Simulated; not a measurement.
**Single-point calculation, with input and output: MoSi2**

MoSi2 (I4/mmm, 3 atoms in the cell), computed with DFT, PBE, plane waves, PAW, no spin polarisation.

The structure derives from an entry of the Crystallography Open Database.

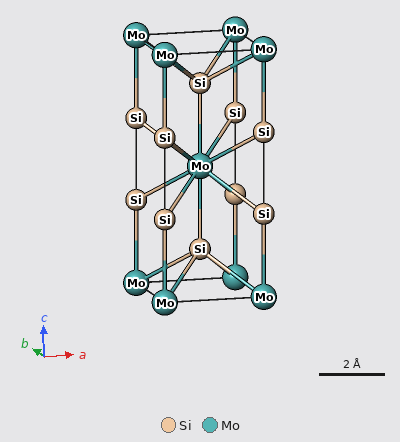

Figure 1. The structure as given in the input (ball-and-stick view of the cell 2 times as large as that of the calculation, set on its symmetry axes, seen slightly off an axis).

Input
```yaml
crystal:
  lattice:
    - [3.1900701726, 0.0, 0.0]
    - [-1.5950350863, 4.2234640834, 0.0]
    - [0.0, 1.2047631405, 2.9538269214]
  atoms:
    - { symbol: Si, position: [0.6649403354, 0.3298806709, 0.3350596646] }
    - { symbol: Si, position: [0.3350596646, 0.6701193291, 0.6649403354] }
    - { symbol: Mo, position: [0.0, 0.0, 0.0] }
kpoints:
  mp_grid: { grid: [12, 8, 12] }
hamiltonian:
  xc: pbe
scf:
  occupations: { method: gaussian, width: 0.1 }
output:
  forces: true
  eigenvalues: true
  stress: true
```

Command:
```bash
dft run input.yaml --threads 1 --pin off --max-ram 2560MiB --backend cpu --events-out ev --progress --plain --runs-dir out
```

Output
```
Warning: crystal.symmetry: narrowed to the stabiliser of the k-point mesh — unitary ops 16 → 4; excluded 12 operations that carry a point of the 12×8×12 mesh (shift [0, 0, 0]) off the mesh (the run samples exactly the mesh kpoints.mp_grid names, as under crystal.symmetry.detect: false, and its converged state has the mesh's symmetry, not the crystal's; ε∞, the Born charges and the force constants of a linear response (`dielectric:` by the response, `phonons.method: dfpt`) are averaged over those of the crystal's operations that the state keeps within a tolerance, where `mesh_tensors`, `unaveraged_element` or `gamma_mean_max_change_ev_ang2` stands beside them; a row that `dielectric.field_direction` solves alone is averaged likewise, with nothing beside; a Γ-centred mesh of equal divisions is mapped onto itself by every operation and keeps the whole group, as does a half-shifted one under kpoints.further_shifts: images)
Engine: dft, aarch64-unknown-linux-gnu
Pseudopotentials: kind: paw
Pseudopotential: Si, paw, valence charge 4, recommended cutoff 420 eV (normal), Si.paw
Pseudopotential: Mo, paw, valence charge 14, recommended cutoff 420 eV (normal), Mo.paw
Functional definition: PBE
  parameter kappa = 0.804
  parameter beta = 0.06672455060314922
  exchange = pbe_x(kappa = kappa, mu = beta*pi^2/3)
  correlation = pbe_c(beta = beta)
Crystal: 3 atoms, lattice volume = 39.797 Å³
Basis set: ecut = 420 eV, 769 PW (Γ), exchange–correlation on 48×64×48 points (8 copies of the dense FFT grid, shifted against one another)
Bands: 15, of which v1, the nominal top of the filled ones, is band 11 counted from 1 (10 counted from 0)
Symmetry: 4 space group operations
k-points: 320 of 1152
Non-local potential: Si, projectors of the file, l = 0: 2, l = 1: 2, l = 2: 2
Non-local potential: Mo, projectors of the file, l = 0: 3, l = 1: 2, l = 2: 2, l = 3: 1
PAW form: soft (Blöchl's): semilocal exchange-correlation on the pseudo side does not see the compensation charge
PAW one-centre angular grid: Si, 110 points (default); XC on 64 Gauss nodes
PAW one-centre angular grid: Mo, 590 points (default); XC on 64 Gauss nodes
Initial density: superposition of atomic densities (neutral atoms: chi_scale 0, normalization atom), corrected by the library's trained network
Initial wavefunctions: pseudopotential atomic-orbital guess
Functional: x = pbe(κ = 0.804, μ = 0.2195149727645171), c = pbe(β = 0.06672455060314922)
SCF iter   1: F=—  HF=-6229.112728 eV  |F-HF|=—  |Δ(HF+E_count)|=         —  Δρ=4.64e-3  dr2=8.03e-3  ethr=1.77e-3  ⟨swp⟩=5.0  Hψ=27205  notcnv=0
preconditioner: auto → Kerker (q_TF=auto, 2.472 Å⁻¹)  [metal: Δε(μ)=0.026 eV  Ē_g=7.805 eV  σ=0.100 eV  W_gap=0.15  n_scr=10 (ndim 8)  ℏωp=22.0 eV  f_vac=0.000  D(μ)=0.31/eV (n_scr^D=0)]
SCF iter   2: F=—  HF=-6229.111644 eV  |F-HF|=—  |Δ(HF+E_count)|=   1.08e-3  Δρ=2.48e-3  dr2=2.30e-3  ethr=3.65e-5  ⟨swp⟩=1.1  Hψ=7406  notcnv=0
SCF iter   3: F=—  HF=-6229.111205 eV  |F-HF|=—  |Δ(HF+E_count)|=   4.39e-4  Δρ=4.76e-4  dr2=1.71e-4  ethr=1.05e-5  ⟨swp⟩=2.6  Hψ=8120  notcnv=0
SCF iter   4: F=—  HF=-6229.111169 eV  |F-HF|=—  |Δ(HF+E_count)|=   3.54e-5  Δρ=1.45e-4  dr2=6.43e-6  ethr=7.75e-7  ⟨swp⟩=2.2  Hψ=6262  notcnv=0
SCF iter   5: F=—  HF=-6229.111156 eV  |F-HF|=—  |Δ(HF+E_count)|=   1.33e-5  Δρ=2.53e-5  dr2=2.64e-7  ethr=2.92e-8  ⟨swp⟩=2.0  Hψ=6722  notcnv=0
SCF iter   6: F=-6229.111156 eV  HF=-6229.111156 eV  |F-HF|=2.21e-9  |Δ(HF+E_count)|=   1.55e-8  Δρ=4.42e-6  dr2=6.31e-9  ethr=4.55e-10  ⟨swp⟩=4.9  Hψ=20106  notcnv=0
SCF 1 converged in 6 iterations: F = -6229.111156 eV  dr2 = 6.31e-9
  greatest PAW one-centre occupation: 0.998 electrons in one spin orbital (limit 2), on the Mo atom at site 2 (counted from 0), in its partial waves of l = 0
```

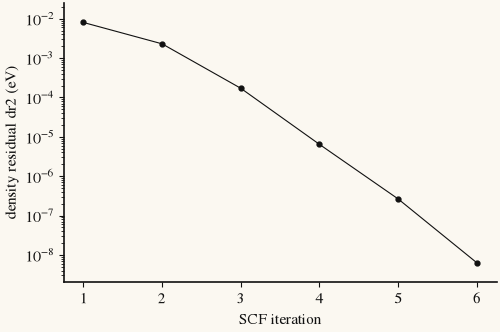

Figure 2. Convergence of the self-consistent field: density residual dr2 against the SCF iteration. The residual falls at every step.

```
SCF converged after 6 iterations
Free energy (F): -6229.111156 eV
Harris-Foulkes:  -6229.111156 eV  (|F-HF|=2.21e-9)
Internal energy: -6229.109478 eV  (E = F + TS)
E sigma→0 (E₀):  -6229.110317 eV
Entropy (-TS):   -0.001678 eV (-0.559 meV/atom)
Fermi energy:    16.168383 eV
--- Per-component energies (eV) ---
  E_band       = -42.509473
  E_kinetic    = 532.425306
  E_local      = -1142.203370  (includes V_loc(G=0)·N_el)
  E_nonlocal   = 192.875783
  E_hartree    = 426.444776
  E_xc         = -298.916071
  E_vxc        = -329.412250  (∫ρ·V_xc dr)
  E_paw        = -4226.901826  (= ΣΔE_a)
  E_vpaw       = -149.082332  (= ΣTr[D̂ρ^β])
  E_aug_tail   = 0.000046  (compensation charges beyond the density's cutoff)
  E_ewald      = -1712.834122
  E_smearing   = -0.001678  (= −TS)
  E_closure    = 0.000000  (closes the sum)
  Σ components = -6229.111156   (vs F -6229.111156, Δ=0.00e0)
--- Forces (eV/Å), atoms counted from 1 ---
  atom   1  Si    -0.00131571     0.05045682    -0.01915864
  atom   2  Si     0.00131571    -0.05045682     0.01915864
  atom   3  Mo     0.00000000    -0.00000000    -0.00000000
  max |Σ_I F_I| component: 6.94e-18 eV/Å
--- Stress (GPa, compression-positive) ---
        5.064720      -0.005194      -0.004349
       -0.005194       5.053805       0.007619
       -0.004349       0.007618       5.060321
  P = ⅓ Tr σ = 5.0596 GPa (50.596 kbar)
--- Band table (eV; the first three rows and the last of 320) ---
  k-point 0: bands = ["-44.5251", "-18.6831", "-18.5989", "-18.5989", "2.6753", "9.7238", "12.7696", "13.0775", "13.5381", "13.5382", "16.5547", "19.3424", "19.4078", "19.7337", "19.7338"]
  k-point 1: bands = ["-44.5238", "-18.6817", "-18.6172", "-18.5972", "2.8030", "9.7332", "12.3174", "13.0888", "13.6227", "13.7757", "16.1746", "18.8876", "19.1597", "19.6539", "20.1222"]
  k-point 2: bands = ["-44.5202", "-18.6782", "-18.6666", "-18.5926", "3.1792", "9.6985", "11.5913", "13.0424", "13.8608", "13.9969", "15.4542", "18.1286", "18.5424", "20.2795", "20.5037"]
  k-point 319: bands = ["-44.4871", "-18.8256", "-18.8219", "-18.6332", "6.9771", "9.4369", "10.4932", "10.9884", "11.7093", "13.0795", "14.9624", "18.5314", "18.9549", "19.3551", "19.5441"]
```

Summary

```tsv
quantity	value
outcome	converged
space group (tolerance 0.01 Å)	I4/mmm (139)
electrons treated	22
free energy	−6229.1112 eV
Fermi energy	16.168 eV
gap on the k-point mesh	none (metallic)
pressure	5.06 GPa
largest force (length of the vector)	0.054 eV/Å
hardware	1 thread of Arm Neoverse V2, 24 GiB of memory available, shared host
wall time	7.3 s
peak memory	0.43 GiB
```

Settings chosen away from the usual ones: hamiltonian.xc set to pbe (from pbesol); basis.ecutwfc removed. The program warns: the k-point mesh lowers the symmetry that the run can use. The cell is under a pressure of 5.1 GPa at this level, so it is not at its equilibrium volume.
